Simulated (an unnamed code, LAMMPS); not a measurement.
# Glassy 60SiO2-40Na2O (mol %) (195 atoms): where an added charge goes

Does an extra electron or hole in glassy 60SiO2-40Na2O (mol %) (195 atoms) stay spread out, or do the atoms trap it?

Calculated with the unnamed code; Kohn-Sham DFT, PBE, PAW (set soft_2), plane waves.

## (1) The structure

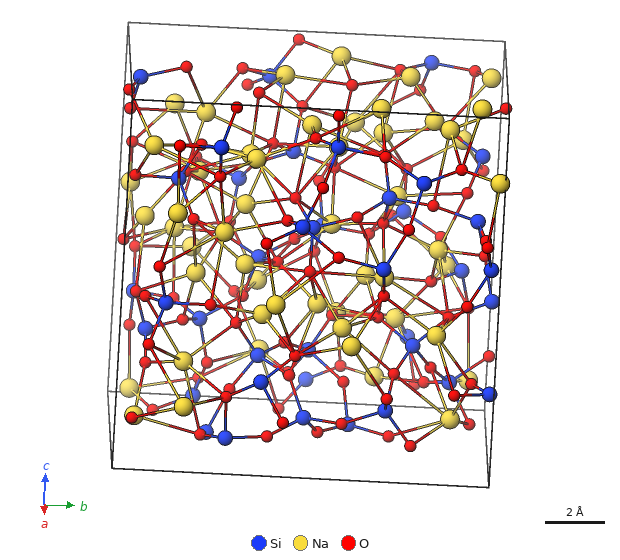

The cell as given, slightly off an axis (silicon blue, sodium yellow, oxygen red). Some periodic images of atoms are drawn too.

The cell holds 195 atoms: 39 Si, 52 Na and 104 O. Its edges and angles: a = 12.996 Å, b = 12.996 Å, c = 12.996 Å, α = 90.0°, β = 90.0°, γ = 90.0°. 195 atoms (39 Si, 52 Na, 104 O) placed at random at 2.99 g/cm³, melted at 4000 K for 10 ps at fixed volume with the Morse and Coulomb pair potential with partial charges (Pedone, Malavasi, Menziani, Cormack and Segre, J. Phys. Chem. B 110, 11780 (2006)). Quenched from 4000 K to 300 K at 20 K/ps and fixed volume, held 5 ps.

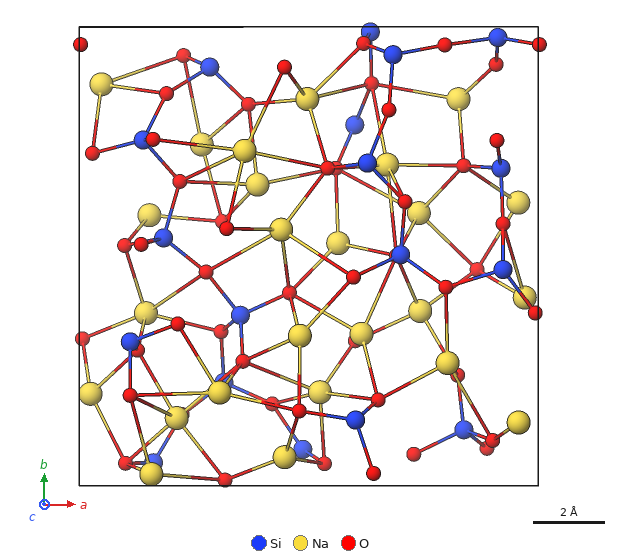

A slice 6 Å thick through the middle of the cell. Bonds to atoms that aren't drawn are left out.

Limits known from the start: The quench rate of 20 K/ps is many orders above laboratory rates, so the cell is likely richer in defects and strain than a real sample. The starting topology of bonds comes from the classical model, and needn't be the one that DFT or experiment would give. The Brillouin zone is sampled at Γ only, in a cell whose shortest periodic width is 13 Å.

## (2) Single point at the start

The forces at the start show how far the geometry lies from a minimum of this functional.

The input, input.yaml:

```yaml
crystal:
  lattice:
    - [12.9957, 0.0, 0.0]
    - [0.0, 12.9957, 0.0]
    - [0.0, 0.0, 12.9957]
  atoms:
    - { symbol: Si, position: [0.14418, 0.37978, 0.9046] }
    - { symbol: Si, position: [0.78476, 0.71923, 0.14877] }
    - { symbol: Si, position: [0.35088, 0.37155, 0.45669] }
    - { symbol: Si, position: [0.42891, 0.89268, 0.16011] }
    - { symbol: Si, position: [0.57061, 0.25297, 0.02204] }
    - { symbol: Si, position: [0.37962, 0.9491, 0.76526] }
    - { symbol: Si, position: [0.83802, 0.12189, 0.42161] }
    - { symbol: Si, position: [0.4921, 0.6289, 0.04592] }
    - { symbol: Si, position: [0.89706, 0.78661, 0.79136] }
    - { symbol: Si, position: [0.60013, 0.7865, 0.28966] }
    - { symbol: Si, position: [0.62781, 0.70312, 0.69148] }
    - { symbol: Si, position: [0.00632, 0.78464, 0.19063] }
    - { symbol: Si, position: [0.79709, 0.29946, 0.0556] }
    - { symbol: Si, position: [0.88052, 0.99089, 0.22709] }
    - { symbol: Si, position: [0.56034, 0.37909, 0.2344] }
    - { symbol: Si, position: [0.63411, 0.98914, 0.42701] }
    - { symbol: Si, position: [0.08691, 0.80701, 0.95067] }
    - { symbol: Si, position: [0.13905, 0.75348, 0.55561] }
    - { symbol: Si, position: [0.36745, 0.51612, 0.21604] }
    - { symbol: Si, position: [0.01668, 0.52175, 0.06296] }
    - { symbol: Si, position: [0.91874, 0.69189, 0.55794] }
    - { symbol: Si, position: [0.92339, 0.47116, 0.66225] }
    - { symbol: Si, position: [0.91619, 0.38342, 0.2364] }
    - { symbol: Si, position: [0.68356, 0.93952, 0.65143] }
    - { symbol: Si, position: [0.51472, 0.02939, 0.96169] }
    - { symbol: Si, position: [0.2783, 0.45, 0.73199] }
    - { symbol: Si, position: [0.70018, 0.50335, 0.61576] }
    - { symbol: Si, position: [0.1108, 0.31359, 0.61697] }
    - { symbol: Si, position: [0.94713, 0.24393, 0.87134] }
    - { symbol: Si, position: [0.48687, 0.07935, 0.27603] }
    - { symbol: Si, position: [0.16137, 0.05004, 0.30895] }
    - { symbol: Si, position: [0.1833, 0.54002, 0.51659] }
    [... 157 atom lines left out ...]
    - { symbol: O, position: [0.65108, 0.18704, 0.61239] }
    - { symbol: O, position: [0.22711, 0.93753, 0.32205] }
    - { symbol: O, position: [0.96173, 0.44632, 0.13869] }
    - { symbol: O, position: [0.46456, 0.44994, 0.2532] }
    - { symbol: O, position: [0.35623, 0.27119, 0.51884] }
    - { symbol: O, position: [0.27615, 0.4657, 0.49519] }
kpoints:
  mp_grid: { grid: [1, 1, 1] }
hamiltonian:
  xc: pbe
scf:
  occupations: { method: fermi_dirac, width: 0.025 }
output:
  forces: true
```

The run is started by

```console
$ dft run input.yaml --threads 8 --pin off --max-ram 15872MiB --backend cpu --events-out ev --progress --plain --runs-dir out
```

Numbers of over 12 decimals in the logs are rounded to 6 here.

The program printed:

```text
[...]
Pseudopotentials: kind: paw
Pseudopotential: Si, paw, valence charge 4, recommended cutoff 420 eV (normal), Si.paw
Pseudopotential: Na, paw, valence charge 9, recommended cutoff 420 eV (normal), Na.paw
Pseudopotential: O, paw, valence charge 6, recommended cutoff 420 eV (normal), O.paw
[... 5 lines on functional and potentials left out ...]
Crystal: 195 atoms, lattice volume = 2194.821 Å³
Basis set: ecut = 420 eV, 42931 PW (Γ), exchange–correlation on 180×180×180 points (8 copies of the dense FFT grid, shifted against one another)
Bands: 819, of which v1, the nominal top of the filled ones, is band 624 counted from 1 (623 counted from 0)
Symmetry: 1 space group operations
Space group: P1 (ITA 1), of the structure as read, at distance tolerance 1.3e-4 Å
k-points: 1
[... 7 lines on functional and potentials left out ...]
Initial density: superposition of atomic densities (neutral atoms: chi_scale 0, normalization atom), corrected by the library's trained network
Initial wavefunctions: pseudopotential atomic-orbital guess
[...]
SCF iter   1: F=—  HF=-161267.008705 eV  |F-HF|=—  |Δ(HF+E_count)|=         —  Δρ=2.64e-3  dr2=2.74e-1  ethr=1.77e-3  ⟨swp⟩=6.0  Hψ=3410  notcnv=0  defer=55
preconditioner: auto → Resta (q_TF=auto, 2.483 Å⁻¹)  ε∞=2.8  [insulator: Δε(μ)=3.115 eV  Ē_g=20.150 eV  σ=0.025 eV  W_gap=1.00  n_scr=586 (ndim 8)  ℏωp=26.8 eV  f_vac=0.055  D(μ)=0.00/eV (n_scr^D=0)  ε∞_Penn≈2.8]
SCF iter   2: F=—  HF=-161266.921747 eV  |F-HF|=—  |Δ(HF+E_count)|=   8.70e-2  Δρ=1.42e-3  dr2=6.64e-2  ethr=2.20e-5  ⟨swp⟩=2.0  Hψ=1503  notcnv=0  defer=190
SCF iter   3: F=—  HF=-161266.913018 eV  |F-HF|=—  |Δ(HF+E_count)|=   8.73e-3  Δρ=6.66e-4  dr2=1.66e-2  ethr=5.32e-6  ⟨swp⟩=2.0  Hψ=1188  notcnv=0  defer=94
automatic band count: iteration 3 solves 723 bands in place of 819: the levels show a gap, and the empty bands left out lie too high to hold charge; the band table lists the bands solved (type scf.n_extra_bands for more)
SCF iter   4: F=—  HF=-161266.910232 eV  |F-HF|=—  |Δ(HF+E_count)|=   2.79e-3  Δρ=2.31e-4  dr2=1.28e-3  ethr=1.33e-6  ⟨swp⟩=2.0  Hψ=1191  notcnv=0  defer=94
SCF iter   5: F=—  HF=-161266.910361 eV  |F-HF|=—  |Δ(HF+E_count)|=   1.29e-4  Δρ=1.61e-4  dr2=4.47e-4  ethr=1.03e-7  ⟨swp⟩=2.0  Hψ=1201  notcnv=0  defer=94
[...]
SCF iter   9: F=—  HF=-161266.911289 eV  |F-HF|=—  |Δ(HF+E_count)|=   3.17e-7  Δρ=2.47e-6  dr2=1.09e-7  ethr=5.85e-11  ⟨swp⟩=2.0  Hψ=1036  notcnv=0  defer=94
SCF iter  10: F=-161266.911290 eV  HF=-161266.911290 eV  |F-HF|=5.56e-9  |Δ(HF+E_count)|=   3.76e-8  Δρ=6.96e-7  dr2=9.82e-9  ethr=8.01e-12  ⟨swp⟩=4.0  Hψ=1933  notcnv=0
SCF 1 converged in 10 iterations: F = -161266.911290 eV  dr2 = 9.82e-9
[...]
SCF converged after 10 iterations
Free energy (F): -161266.911290 eV
Harris-Foulkes:  -161266.911290 eV  (|F-HF|=5.56e-9)
Internal energy: -161266.911290 eV  (E = F + TS)
E sigma→0 (E₀):  -161266.911290 eV
Fermi energy:    7.476871 eV
--- Per-component energies (eV) ---
[...]
Σ components = -161266.911290   (vs F -161266.911290, Δ=0.00e0)
--- Forces (eV/Å), atoms counted from 1 ---
  atom   1  Si    -1.93416157     0.57430434     1.13857202
  atom   2  Si     1.81270143     1.00771800    -1.33810872
  atom   3  Si    -2.32902405     0.70118459    -1.26057224
  atom   4  Si    -2.12063860     2.51926222     0.07282618
[...]
atom 195  O      2.01333930    -1.02399357    -0.31935096
  max |Σ_I F_I| component: 9.73e-5 eV/Å
```

Run time: 30 s. Hardware: 8 threads of Arm Neoverse V2, shared host; peak memory 4 GiB; 3.8 min of CPU time.

The r.m.s. force at the start is 1.4 eV/Å.

## (3) Relaxation

The atoms are relaxed in the fixed cell, aiming at the force tolerance of the input.

The input, input.yaml:

```yaml
crystal:
  lattice:
    - [12.9957, 0.0, 0.0]
    - [0.0, 12.9957, 0.0]
    - [0.0, 0.0, 12.9957]
  atoms:
    [... the 195 atom lines of step 2 ...]
kpoints:
  mp_grid: { grid: [1, 1, 1] }
hamiltonian:
  xc: pbe
scf:
  occupations: { method: fermi_dirac, width: 0.025 }
output:
  forces: true
relax:
  f_tol: 0.05
  max_steps: 120
```

The program printed:

```text
[...]
Crystal: 195 atoms, lattice volume = 2194.821 Å³
Basis set: ecut = 420 eV, 42931 PW (Γ), exchange–correlation on 180×180×180 points (8 copies of the dense FFT grid, shifted against one another)
Bands: 819, of which v1, the nominal top of the filled ones, is band 624 counted from 1 (623 counted from 0)
Symmetry: 1 space group operations
[...]
k-points: 1
[...]
SCF iter   1: F=—  HF=-161267.008704 eV  |F-HF|=—  |Δ(HF+E_count)|=         —  Δρ=2.64e-3  dr2=2.74e-1  ethr=1.77e-3  ⟨swp⟩=6.0  Hψ=3410  notcnv=0  defer=55
[...]
SCF iter   6: F=-161266.911281 eV  HF=-161266.911279 eV  |F-HF|=2.37e-6  |Δ(HF+E_count)|=   6.76e-5  Δρ=3.53e-5  dr2=2.30e-5  ethr=5.01e-9  ⟨swp⟩=2.0  Hψ=2472  notcnv=0
SCF 1 converged in 6 iterations: F = -161266.911281 eV  dr2 = 2.30e-5
[...]
relax step   1: F+E_penalty+E_count = -161266.91128110 eV  Δ(F+E_penalty+E_count) = +0.000e0 eV  max|allowed force component| = 7.418e0 eV/Å  Δτ_max = 0.0000 Å  (6 SCF iters, dr2 threshold 6.25e-5 eV, accepted)
[...]
relax step   2: F+E_penalty+E_count = -161277.22010679 eV  Δ(F+E_penalty+E_count) = -1.031e1 eV  max|allowed force component| = 3.589e0 eV/Å  Δτ_max = 0.1903 Å  (6 SCF iters, dr2 threshold 1.00e-4 eV, accepted)
[...]
relax step   3: F+E_penalty+E_count = -161283.44127744 eV  Δ(F+E_penalty+E_count) = -6.221e0 eV  max|allowed force component| = 8.283e-1 eV/Å  Δτ_max = 0.1968 Å  (7 SCF iters, dr2 threshold 1.00e-4 eV, accepted)
relax step   4: F+E_penalty+E_count = -161284.89970631 eV  Δ(F+E_penalty+E_count) = -1.458e0 eV  max|allowed force component| = 4.944e-1 eV/Å  Δτ_max = 0.2000 Å  (7 SCF iters, dr2 threshold 4.29e-5 eV, accepted)
relax step   5: F+E_penalty+E_count = -161285.48643382 eV  Δ(F+E_penalty+E_count) = -5.867e-1 eV  max|allowed force component| = 3.466e-1 eV/Å  Δτ_max = 0.1955 Å  (7 SCF iters, dr2 threshold 1.53e-5 eV, accepted)
relax step   6: F+E_penalty+E_count = -161285.67973492 eV  Δ(F+E_penalty+E_count) = -1.933e-1 eV  max|allowed force component| = 2.918e-1 eV/Å  Δτ_max = 0.2000 Å  (6 SCF iters, dr2 threshold 4.28e-5 eV, accepted)
relax step   7: F+E_penalty+E_count = -161285.86029927 eV  Δ(F+E_penalty+E_count) = -1.806e-1 eV  max|allowed force component| = 2.339e-1 eV/Å  Δτ_max = 0.2000 Å  (6 SCF iters, dr2 threshold 4.19e-5 eV, accepted)
relax step   8: F+E_penalty+E_count = -161286.00876644 eV  Δ(F+E_penalty+E_count) = -1.485e-1 eV  max|allowed force component| = 1.614e-1 eV/Å  Δτ_max = 0.2000 Å  (6 SCF iters, dr2 threshold 3.51e-5 eV, accepted)
relax step   9: F+E_penalty+E_count = -161286.04376660 eV  Δ(F+E_penalty+E_count) = -3.500e-2 eV  max|allowed force component| = 2.283e-1 eV/Å  Δτ_max = 0.1983 Å  (7 SCF iters, dr2 threshold 1.24e-5 eV, accepted)
relax step  10: F+E_penalty+E_count = -161286.14198917 eV  Δ(F+E_penalty+E_count) = -9.822e-2 eV  max|allowed force component| = 1.238e-1 eV/Å  Δτ_max = 0.2000 Å  (6 SCF iters, dr2 threshold 2.48e-5 eV, accepted)
relax step  11: F+E_penalty+E_count = -161286.15900789 eV  Δ(F+E_penalty+E_count) = -1.702e-2 eV  max|allowed force component| = 1.946e-1 eV/Å  Δτ_max = 0.2000 Å  (7 SCF iters, dr2 threshold 4.51e-6 eV, accepted)
relax step  12: F+E_penalty+E_count = -161286.16268348 eV  Δ(F+E_penalty+E_count) = -3.676e-3 eV  max|allowed force component| = 2.297e-1 eV/Å  Δτ_max = 0.0526 Å  (6 SCF iters, dr2 threshold 1.11e-5 eV, accepted)
relax step  13: F+E_penalty+E_count = -161286.17951026 eV  Δ(F+E_penalty+E_count) = -1.683e-2 eV  max|allowed force component| = 4.070e-1 eV/Å  Δτ_max = 0.1508 Å  (6 SCF iters, dr2 threshold 5.27e-5 eV, accepted)
relax step  14: F+E_penalty+E_count = -161286.19870471 eV  Δ(F+E_penalty+E_count) = -1.919e-2 eV  max|allowed force component| = 1.128e-1 eV/Å  Δτ_max = 0.0711 Å  (5 SCF iters, dr2 threshold 1.00e-4 eV, accepted)
[...]
relax step  15: F+E_penalty+E_count = -161286.20190930 eV  Δ(F+E_penalty+E_count) = -3.205e-3 eV  max|allowed force component| = 2.117e-2 eV/Å  Δτ_max = 0.0293 Å  (8 SCF iters, accepted)
SCF converged after 8 iterations
Free energy (F): -161286.201909 eV
[...]
Internal energy: -161286.201909 eV  (E = F + TS)
E sigma→0 (E₀):  -161286.201909 eV
Fermi energy:    7.410828 eV
[...]
--- Forces (eV/Å), atoms counted from 1 ---
  atom   1  Si     0.00176130    -0.00465562     0.00157238
  atom   2  Si    -0.00605440    -0.00070472    -0.00326223
  atom   3  Si     0.00039944     0.00940905    -0.00543691
  atom   4  Si    -0.00350982    -0.00182381    -0.00588324
  atom   5  Si    -0.00196902     0.00204241    -0.00483052
  atom   6  Si    -0.00391470     0.00032684     0.00270956
  atom   7  Si     0.00540708    -0.00027768    -0.00114180
  atom   8  Si     0.00330139    -0.00091229    -0.00380185
  atom   9  Si    -0.00777261     0.00079965     0.00852962
  atom  10  Si     0.00234359     0.00007864    -0.00002982
  atom  11  Si    -0.00903734     0.00050409    -0.00284861
  atom  12  Si    -0.00709695     0.00320766    -0.00192244
  atom  13  Si    -0.00576822    -0.00203758    -0.00457583
  atom  14  Si    -0.00112569    -0.00103220     0.00349201
[...]
atom 194  O      0.00106286    -0.00545022     0.00147754
  atom 195  O      0.00540147    -0.00339919    -0.00386418
  max |Σ_I F_I| component: 1.06e-4 eV/Å
--- Relaxed structure (15 steps of the walk, 15 accepted, 0 SCFs on fresh bases) ---
  F+E_penalty+E_count = -161286.20190930 eV   max|allowed force component| = 2.117e-2 eV/Å
  atoms:
    - { symbol: Si, position: [0.140786, 0.378312, 0.908126] }
    - { symbol: Si, position: [0.785478, 0.714075, 0.146661] }
    - { symbol: Si, position: [0.353643, 0.370209, 0.447502] }
    - { symbol: Si, position: [0.430229, 0.890734, 0.156300] }
[...]
- { symbol: O, position: [0.277589, 0.467801, 0.473138] }
```

The job ended after 5.7 min (8 threads; peak memory 4 GiB; 44 min of CPU time).

The relaxation converged after 15 steps, 19.3 eV below its start, with a largest force component of 0.021 eV/Å.

(Continued in part 2 of 4.)

[Logs are printed without paths, hosts, clocks, repeated set-up lines and the standing remarks that a program may print on its own settings, such as how far it seeks lower states.]

[Hosts, paths, dates, database ids (printed as entryN), source tags and the programs' standing remarks are cut or masked in the printed files.]
